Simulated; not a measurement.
# BeH2: a closer look at a trial structure

Aim: for this structure of BeH2, compute bands, density of states and charges, tighten the relaxation and compute its phonons.

Program: an electronic-structure code. Level of theory: DFT PBE, scalar-relativistic, plane waves, PAW. These are calculated values, not measurements.

**1. The structure to begin with**

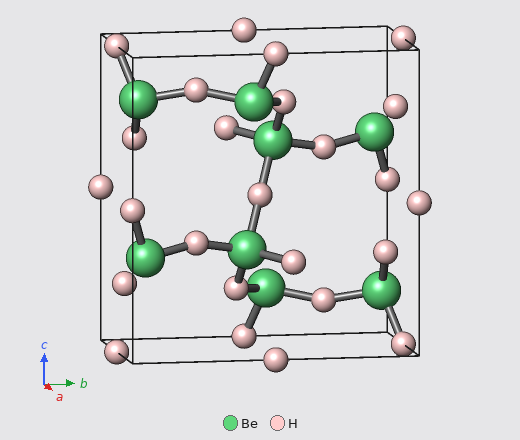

The starting structure, seen slightly off an axis (beryllium green, hydrogen pink). Atoms on the faces are drawn again on the opposite ones.

Coordinates:

```cif
data_structure
_symmetry_space_group_name_H-M 'Pccn'
_symmetry_Int_Tables_number 56
_cell_length_a 4.0457
_cell_length_b 6.9779
_cell_length_c 7.3912
_cell_angle_alpha 90.000
_cell_angle_beta 90.000
_cell_angle_gamma 90.000
_cell_volume 208.66
loop_
_atom_site_label
_atom_site_type_symbol
_atom_site_symmetry_multiplicity
_atom_site_Wyckoff_symbol
_atom_site_fract_x
_atom_site_fract_y
_atom_site_fract_z
_atom_site_occupancy
Be1 Be 8 e 0.13972 0.56051 0.16658 1
H1 H 4 d 0.25000 0.75000 0.13151 1
H2 H 4 b 0.00000 0.50000 0.00000 1
H3 H 8 e 0.90514 0.57216 0.30989 1
```

It is the end of an earlier relaxation with the same method, from a generated guess; it is a trial structure. At a tolerance of 0.02 Å it has space group Pccn (No. 56); it has 8.69 Å³/atom, an uncorrected energy of -0.02 eV/atom over the elements.

**2. Static run: bands, density of states and charges**

The input, input.yaml:

```yaml
crystal:
  lattice:
    - [4.0457062836, 0.0, 0.0]
    - [0.0, 6.9778900235, 0.0]
    - [0.0, 0.0, 7.3911742615]
  atoms:
    - { symbol: Be, position: [0.1397153065, 0.5605144584, 0.1665810421] }
    - { symbol: Be, position: [0.1397153065, 0.9394855416, 0.6665810421] }
    - { symbol: Be, position: [0.6397153065, 0.0605144584, 0.8334189579] }
    - { symbol: Be, position: [0.3602846935, 0.9394855416, 0.1665810421] }
    - { symbol: Be, position: [0.8602846935, 0.0605144584, 0.3334189579] }
    - { symbol: Be, position: [0.8602846935, 0.4394855416, 0.8334189579] }
    - { symbol: Be, position: [0.6397153065, 0.4394855416, 0.3334189579] }
    - { symbol: Be, position: [0.3602846935, 0.5605144584, 0.6665810421] }
    - { symbol: H, position: [0.25, 0.75, 0.1315117469] }
    - { symbol: H, position: [0.0, 0.5, 0.0] }
    - { symbol: H, position: [0.905143987, 0.572157336, 0.3098907795] }
    - { symbol: H, position: [0.405143987, 0.427842664, 0.1901092205] }
    - { symbol: H, position: [0.905143987, 0.927842664, 0.8098907795] }
    - { symbol: H, position: [0.405143987, 0.072157336, 0.6901092205] }
    - { symbol: H, position: [0.0, 0.0, 0.5] }
    - { symbol: H, position: [0.25, 0.75, 0.6315117469] }
    - { symbol: H, position: [0.5, 0.0, 0.0] }
    - { symbol: H, position: [0.75, 0.25, 0.8684882531] }
    - { symbol: H, position: [0.094856013, 0.072157336, 0.1901092205] }
    - { symbol: H, position: [0.594856013, 0.927842664, 0.3098907795] }
    - { symbol: H, position: [0.75, 0.25, 0.3684882531] }
    - { symbol: H, position: [0.594856013, 0.572157336, 0.8098907795] }
    - { symbol: H, position: [0.094856013, 0.427842664, 0.6901092205] }
    - { symbol: H, position: [0.5, 0.5, 0.5] }
basis:
  ecutwfc: 420
kpoints:
  mp_grid: { grid: [6, 4, 4] }
  band_path:
    path:
      - [[0.0, 0.0, 0.0], [0.5, 0.0, 0.0], [0.5, 0.5, 0.0], [0.0, 0.5, 0.0], [0.0, 0.0, 0.0], [0.0, 0.0, 0.5], [0.5, 0.0, 0.5], [0.5, 0.5, 0.5], [0.0, 0.5, 0.5], [0.0, 0.0, 0.5]]
      - [[0.5, 0.0, 0.0], [0.5, 0.0, 0.5]]
      - [[0.0, 0.5, 0.0], [0.0, 0.5, 0.5]]
      - [[0.5, 0.5, 0.0], [0.5, 0.5, 0.5]]
    npoints: 10
hamiltonian:
  xc: pbe
scf:
  occupations: { method: gaussian, width: 0.02 }
  n_extra_bands: 60
output:
  forces: true
  stress: true
  eigenvalues: true
  populations: true
  dos: { projected: true, de: 0.02, nscf_kmesh: { grid: [9, 6, 6] } }
  bader: false
  write_density: true
  write_potential: true
  elf: true
  volumetric_format: npy
```

Command:

```sh
$ dft run input.yaml --threads 1 --pin off --max-ram 2560MiB --backend cpu --events-out ev --progress --plain --runs-dir out
```

The program printed:

```text
Warning: RAYON_NUM_THREADS=1 ignored (pool sized by the plan → 1); use --threads N
scf.n_extra_bands = 60 over 16 filled bands (N_el = 32.0): the run solves 76 bands
Engine: dft, aarch64-unknown-linux-gnu
Pseudopotentials: kind: paw
Pseudopotential: Be, paw, valence charge 2, recommended cutoff 420 eV (normal), Be.paw
Pseudopotential: H, paw, valence charge 1, recommended cutoff 420 eV (normal), H.paw
Functional definition: PBE
  parameter kappa = 0.804
  parameter beta = 0.06672455060314922
  exchange = pbe_x(kappa = kappa, mu = beta*pi^2/3)
  correlation = pbe_c(beta = beta)
Crystal: 24 atoms, lattice volume = 208.656 Å³
Basis set: ecut = 420 eV, 4107 PW (Γ), exchange–correlation on 60×96×100 points (8 copies of the dense FFT grid, shifted against one another)
Bands: 76, of which v1, the nominal top of the filled ones, is band 16 counted from 1 (15 counted from 0)
Symmetry: 8 space group operations
Space group: Pccn (ITA 56), of the structure as read, at distance tolerance 5.9e-5 Å
k-points: 36 of 96
Non-local potential: Be, projectors of the file, l = 0: 2, l = 1: 2, l = 2: 1
Non-local potential: H, projectors of the file, l = 0: 2, l = 1: 1
PAW form: soft (Blöchl's): semilocal exchange-correlation on the pseudo side does not see the compensation charge
PAW one-centre angular grid: Be, 110 points (default); XC on 64 Gauss nodes
PAW one-centre angular grid: H, 110 points (default); XC on 64 Gauss nodes
Initial density: superposition of atomic densities (neutral atoms: chi_scale 0, normalization atom), corrected by the library's trained network
Initial wavefunctions: pseudopotential atomic-orbital guess
Functional: x = pbe(κ = 0.804, μ = 0.2195149727645171), c = pbe(β = 0.06672455060314922)
SCF iter   1: F=—  HF=-996.620332 eV  |F-HF|=—  |Δ(HF+E_count)|=         —  Δρ=2.62e-3  dr2=1.97e-2  ethr=1.77e-3  ⟨swp⟩=6.0  Hψ=13766  notcnv=0  defer=500
preconditioner: auto → Resta (q_TF=auto, 1.996 Å⁻¹)  ε∞=1.7  [insulator: Δε(μ)=5.639 eV  Ē_g=17.228 eV  σ=0.020 eV  W_gap=1.00  n_scr=38 (ndim 8)  ℏωp=14.5 eV  f_vac=0.005  D(μ)=0.00/eV (n_scr^D=0)  ε∞_Penn≈1.7]
SCF iter   2: F=—  HF=-996.618821 eV  |F-HF|=—  |Δ(HF+E_count)|=   1.51e-3  Δρ=1.30e-3  dr2=4.50e-3  ethr=6.17e-5  ⟨swp⟩=2.0  Hψ=3410  notcnv=0  defer=1918
SCF iter   3: F=—  HF=-996.620593 eV  |F-HF|=—  |Δ(HF+E_count)|=   1.77e-3  Δρ=2.30e-4  dr2=1.02e-4  ethr=1.40e-5  ⟨swp⟩=2.4  Hψ=1523  notcnv=0  defer=1918
SCF iter   4: F=—  HF=-996.620758 eV  |F-HF|=—  |Δ(HF+E_count)|=   1.65e-4  Δρ=2.66e-5  dr2=1.53e-6  ethr=3.20e-7  ⟨swp⟩=2.0  Hψ=1364  notcnv=0  defer=1918
SCF iter   5: F=—  HF=-996.620789 eV  |F-HF|=—  |Δ(HF+E_count)|=   3.04e-5  Δρ=4.75e-6  dr2=4.20e-8  ethr=4.78e-9  ⟨swp⟩=2.0  Hψ=1394  notcnv=0  defer=1918
SCF iter   6: F=-996.620789 eV  HF=-996.620789 eV  |F-HF|=1.65e-9  |Δ(HF+E_count)|=   1.84e-7  Δρ=6.61e-7  dr2=7.16e-10  ethr=1.31e-10  ⟨swp⟩=13.0  Hψ=18523  notcnv=0
SCF 1 converged in 6 iterations: F = -996.620789 eV  dr2 = 7.16e-10
NSCF: frozen V_eff on 124 k-points
NSCF: frozen V_eff on 80 k-points
SCF converged after 6 iterations
Free energy (F): -996.620789 eV
Harris-Foulkes:  -996.620789 eV  (|F-HF|=1.65e-9)
Internal energy: -996.620789 eV  (E = F + TS)
E sigma→0 (E₀):  -996.620789 eV
Fermi energy:    0.700451 eV
--- Per-component energies (eV) ---
  E_band       = -138.153845
  E_kinetic    = 380.344383
  E_local      = -418.806961  (includes V_loc(G=0)·N_el)
  E_nonlocal   = 63.205683
  E_hartree    = 102.887892
  E_xc         = -297.740672
  E_vxc        = -345.767641  (∫ρ·V_xc dr)
  E_paw        = -485.705857  (= ΣΔE_a)
  E_vpaw       = -22.883740  (= ΣTr[D̂ρ^β])
  E_aug_tail   = -0.021375  (compensation charges beyond the density's cutoff)
  E_ewald      = -340.783883
  E_smearing   = -0.000000  (= −TS)
  E_closure    = -0.000000  (closes the sum)
  Σ components = -996.620789   (vs F -996.620789, Δ=0.00e0)
--- Forces (eV/Å), atoms counted from 1 ---
  atom   1  Be     0.00008061    -0.00092765    -0.00022681
  atom   2  Be     0.00008061     0.00092765    -0.00022681
  atom   3  Be     0.00008061    -0.00092765     0.00022681
  atom   4  Be    -0.00008061     0.00092765    -0.00022681
  atom   5  Be    -0.00008061    -0.00092765     0.00022681
  atom   6  Be    -0.00008061     0.00092765     0.00022681
  atom   7  Be     0.00008061     0.00092765     0.00022681
  atom   8  Be    -0.00008061    -0.00092765    -0.00022681
  atom   9  H     -0.00000000     0.00000000     0.00359120
  atom  10  H      0.00000000     0.00000000     0.00000000
  atom  11  H     -0.00032506    -0.00259643    -0.00230807
  atom  12  H     -0.00032506     0.00259643     0.00230807
  atom  13  H     -0.00032506     0.00259643    -0.00230807
  atom  14  H     -0.00032506    -0.00259643     0.00230807
  atom  15  H      0.00000000    -0.00000000     0.00000000
  atom  16  H     -0.00000000    -0.00000000     0.00359120
  atom  17  H      0.00000000     0.00000000    -0.00000000
  atom  18  H      0.00000000    -0.00000000    -0.00359120
  atom  19  H      0.00032506    -0.00259643     0.00230807
  atom  20  H      0.00032506     0.00259643    -0.00230807
  atom  21  H      0.00000000     0.00000000    -0.00359120
  atom  22  H      0.00032506    -0.00259643    -0.00230807
  atom  23  H      0.00032506     0.00259643     0.00230807
  atom  24  H      0.00000000     0.00000000     0.00000000
  max |Σ_I F_I| component: 1.30e-18 eV/Å
--- Stress (GPa, compression-positive) ---
       -0.025676       0.000000       0.000000
        0.000000      -0.017549       0.000000
        0.000000       0.000000      -0.020399
  P = ⅓ Tr σ = -0.0212 GPa (-0.212 kbar)
--- Band table (eV; the first three rows and the last of 36) ---
  k-point 0: bands = ["-8.2185", "-6.7240", "-6.7054", "-5.8432", "-5.2486", "-5.1400", "-4.6348", "-4.0056", "-3.0937", "-2.9993", "-2.9644", "-2.8017", "-2.5871", "-2.4628", "-2.2449", "-2.1131", "4.3590", "4.6778", "5.4725", "5.4970", "5.5441", "5.6479", "5.6905", "5.7733", "5.9349", "6.3036", "6.3918", "6.6398", "6.6582", "6.8920", "7.1762", "8.2391", "8.7462", "8.7615", "8.9542", "9.5377", "9.7713", "9.9736", "10.0687", "10.3961", "10.8340", "11.0933", "11.1114", "11.1305", "12.0304", "12.6770", "12.7008", "12.7392", "13.4321", "13.6687", "13.9876", "14.3279", "14.9401", "15.2822", "15.7292", "16.0727", "16.2528", "16.7380", "17.2234", "17.2672", "17.6049", "17.6512", "17.6912", "18.1681", "18.7651", "18.7864", "18.8929", "19.0374", "19.9736", "20.3586", "20.5016", "20.6929", "20.8077", "21.3495", "21.9085", "21.9196"]
  k-point 1: bands = ["-8.0958", "-7.1755", "-6.6096", "-5.7402", "-5.3069", "-5.0717", "-4.1099", "-4.0178", "-3.2000", "-2.9386", "-2.9350", "-2.8388", "-2.5659", "-2.5551", "-2.3956", "-2.3626", "4.6476", "4.8573", "5.1580", "5.4001", "5.4052", "5.6056", "5.6982", "5.8272", "5.8978", "6.4523", "6.6337", "6.9454", "6.9867", "7.1344", "7.1590", "8.0574", "8.4165", "8.4552", "8.9132", "9.0927", "9.2736", "9.6732", "9.6889", "10.1354", "11.2631", "11.4258", "11.4515", "11.6337", "12.3056", "12.4501", "12.6568", "13.0585", "13.4445", "13.9479", "14.4331", "14.5718", "15.3056", "15.4807", "15.6240", "15.6549", "15.9273", "16.0848", "16.7457", "17.0024", "17.0811", "17.6017", "18.0100", "18.3610", "18.5650", "18.9084", "19.5065", "19.9412", "20.1543", "20.3245", "20.4210", "20.7044", "20.7822", "20.8908", "21.1992", "21.5584"]
  k-point 2: bands = ["-7.7356", "-7.7356", "-6.2727", "-6.2727", "-4.9545", "-4.9545", "-3.8272", "-3.8272", "-3.1757", "-3.1757", "-2.8446", "-2.8446", "-2.7232", "-2.7232", "-2.4892", "-2.4892", "4.9023", "4.9023", "5.1485", "5.1485", "5.6055", "5.6055", "5.6613", "5.6613", "6.5702", "6.5702", "6.7582", "6.7582", "6.9466", "6.9466", "7.8026", "7.8026", "7.9725", "7.9725", "9.0150", "9.0150", "9.3638", "9.3638", "9.7168", "9.7168", "11.3165", "11.3165", "11.3745", "11.3745", "12.6500", "12.6500", "13.5939", "13.5939", "13.9237", "13.9237", "14.2840", "14.2840", "15.0847", "15.0847", "15.7883", "15.7883", "16.3459", "16.3459", "16.5386", "16.5386", "17.0725", "17.0725", "18.2651", "18.2651", "18.6934", "18.6934", "19.2601", "19.2601", "20.0826", "20.0826", "20.2107", "20.2107", "21.2279", "21.2279", "21.2366", "21.2366"]
  k-point 35: bands = ["-6.2118", "-6.2118", "-5.7107", "-5.7107", "-5.6613", "-5.6613", "-5.1426", "-5.1426", "-3.1672", "-3.1672", "-3.0767", "-3.0767", "-3.0473", "-3.0473", "-2.8289", "-2.8289", "3.5140", "3.5140", "3.9060", "3.9060", "4.2244", "4.2244", "4.6563", "4.6563", "6.8428", "6.8428", "7.4098", "7.4098", "7.7309", "7.7309", "8.0996", "8.0996", "9.4695", "9.4695", "10.0390", "10.0390", "10.5118", "10.5118", "11.1300", "11.1300", "12.6722", "12.6722", "13.0803", "13.0803", "13.1030", "13.1030", "13.3638", "13.3638", "14.4677", "14.4677", "14.6286", "14.6286", "14.8210", "14.8210", "15.1726", "15.1726", "17.3913", "17.3913", "18.2141", "18.2141", "18.3214", "18.3214", "18.7703", "18.7703", "19.0875", "19.0875", "19.3606", "19.3606", "19.4719", "19.4719", "19.9399", "19.9399", "20.4375", "20.4375", "21.5497", "21.5497"]
--- Löwdin populations: 24 sites ---
  site symbol       q [e]
     0     Be      0.5141
     1     Be      0.5141
     2     Be      0.5141
     3     Be      0.5141
     4     Be      0.5141
     5     Be      0.5141
     6     Be      0.5141
     7     Be      0.5141
     8      H      1.6797
     9      H      1.6967
    10      H      1.6061
    11      H      1.6061
    12      H      1.6061
    13      H      1.6061
    14      H      1.6967
    15      H      1.6797
    16      H      1.6967
    17      H      1.6797
    18      H      1.6061
    19      H      1.6061
    20      H      1.6797
    21      H      1.6061
    22      H      1.6061
    23      H      1.6967
  spilling = 0.047899 (of n_electrons = 32.000000)
```

It took 2.9 min on 1 thread of Arm Neoverse V1, shared host; peak memory 1.2 GiB.

Per atom:

| atom | Löwdin electrons |
| --- | --- |
| Be1 | 0.51 |
| Be2 | 0.51 |
| Be3 | 0.51 |
| Be4 | 0.51 |
| Be5 | 0.51 |
| Be6 | 0.51 |
| Be7 | 0.51 |
| Be8 | 0.51 |
| H9 | 1.68 |
| H10 | 1.70 |
| H11 | 1.61 |
| H12 | 1.61 |
| H13 | 1.61 |
| H14 | 1.61 |
| H15 | 1.70 |
| H16 | 1.68 |
| H17 | 1.70 |
| H18 | 1.68 |
| H19 | 1.61 |
| H20 | 1.61 |
| H21 | 1.68 |
| H22 | 1.61 |
| H23 | 1.61 |
| H24 | 1.70 |

The Löwdin counts miss 1.53 of the 32 electrons, which the atomic orbitals do not span, so they are no charges.

From bands.tsv, the levels nearest the gap at the path's corners, in eV from the valence-band top:

```
point  band 13  band 14  band 15  band 16  band 17  band 18  band 19  band 20
    Γ    -0.47    -0.35    -0.13     0.00     6.47     6.79     7.59     7.61
    X    -1.09    -1.09    -0.94    -0.94     6.29     6.29     6.53     6.53
    S    -0.92    -0.92    -0.56    -0.56     5.90     5.90     6.77     6.77
    Y    -0.65    -0.65    -0.08    -0.08     6.59     6.59     6.68     6.68
    Γ    -0.47    -0.35    -0.13     0.00     6.47     6.79     7.59     7.61
    Z    -0.61    -0.61    -0.38    -0.38     7.02     7.02     7.26     7.26
    U    -0.93    -0.93    -0.93    -0.93     5.93     5.93     5.93     5.93
    R    -0.93    -0.93    -0.71    -0.71     5.63     5.63     6.02     6.02
    T    -0.52    -0.52    -0.52    -0.52     7.03     7.03     7.03     7.03
    Z    -0.61    -0.61    -0.38    -0.38     7.02     7.02     7.26     7.26
    X    -1.09    -1.09    -0.94    -0.94     6.29     6.29     6.53     6.53
    U    -0.93    -0.93    -0.93    -0.93     5.93     5.93     5.93     5.93
    Y    -0.65    -0.65    -0.08    -0.08     6.59     6.59     6.68     6.68
    T    -0.52    -0.52    -0.52    -0.52     7.03     7.03     7.03     7.03
    S    -0.92    -0.92    -0.56    -0.56     5.90     5.90     6.77     6.77
    R    -0.93    -0.93    -0.71    -0.71     5.63     5.63     6.02     6.02
```

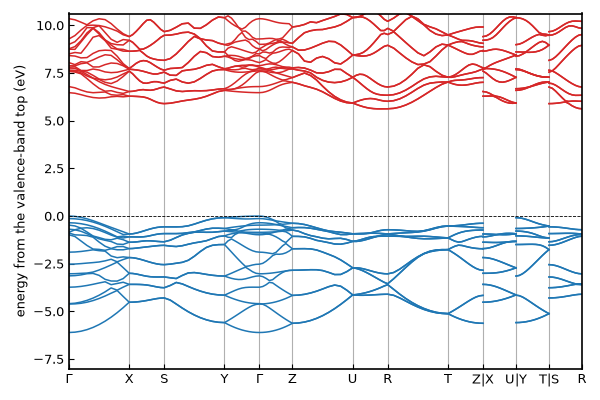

Bands along the path; filled bands blue, empty bands red.

Counts of states by energy window (eV from the valence-band top), total and by projection:

```csv
from,to,total,Be 2s,H 1s
-7,-6,0.04,0.01,0.02
-6,-5,1.90,0.69,1.17
-5,-4,3.98,1.33,2.59
-4,-3,3.47,0.94,2.46
-3,-2,4.93,0.85,3.92
-2,-1,7.88,0.24,7.15
-1,0,9.81,0.06,9.05
0,1,0.00,0.00,0.00
1,2,0.00,0.00,0.00
2,3,0.00,0.00,0.00
3,4,0.00,0.00,0.00
4,5,0.00,0.00,0.00
5,6,0.76,0.10,0.05
6,7,7.31,0.84,0.34
7,8,8.41,1.21,0.33
8,9,6.36,1.32,0.32
9,10,5.70,1.06,0.33
```

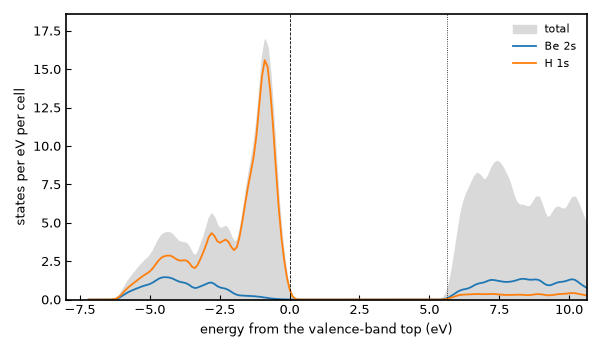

Total and projected density of states, smoothed over about 0.40 eV. The dotted line marks the lowest empty level found on the path.

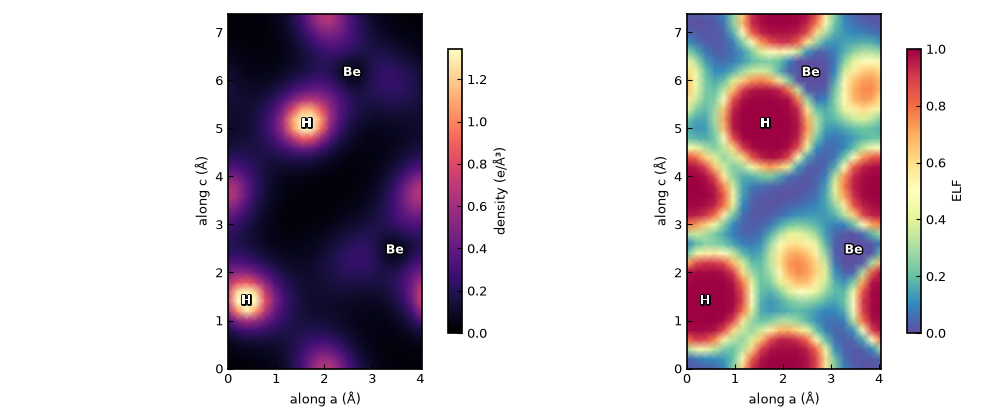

Density (left) and ELF (right) in a lattice plane of the grid's cell (edges 4.05 and 7.39 Å, at 0.061 of the third edge), which holds Be and H. Only atoms in the plane are labelled; the density scale stops at 1.34 e/Å³. Both are smooth fields of the valence electrons: close to the nuclei they are not physical.

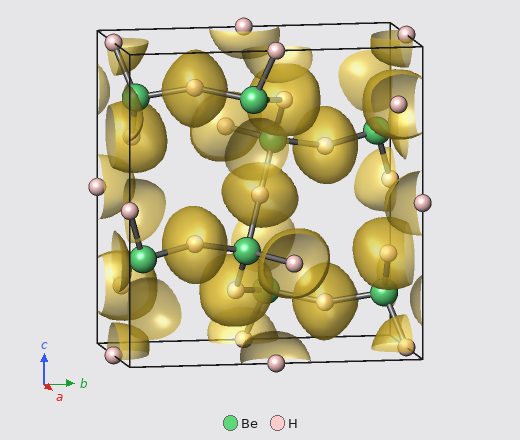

Surface of ELF = 0.85, drawn in one cell.

The highest ELF values outside the cores: 1.00 at H.

[end of part 1 of 3]
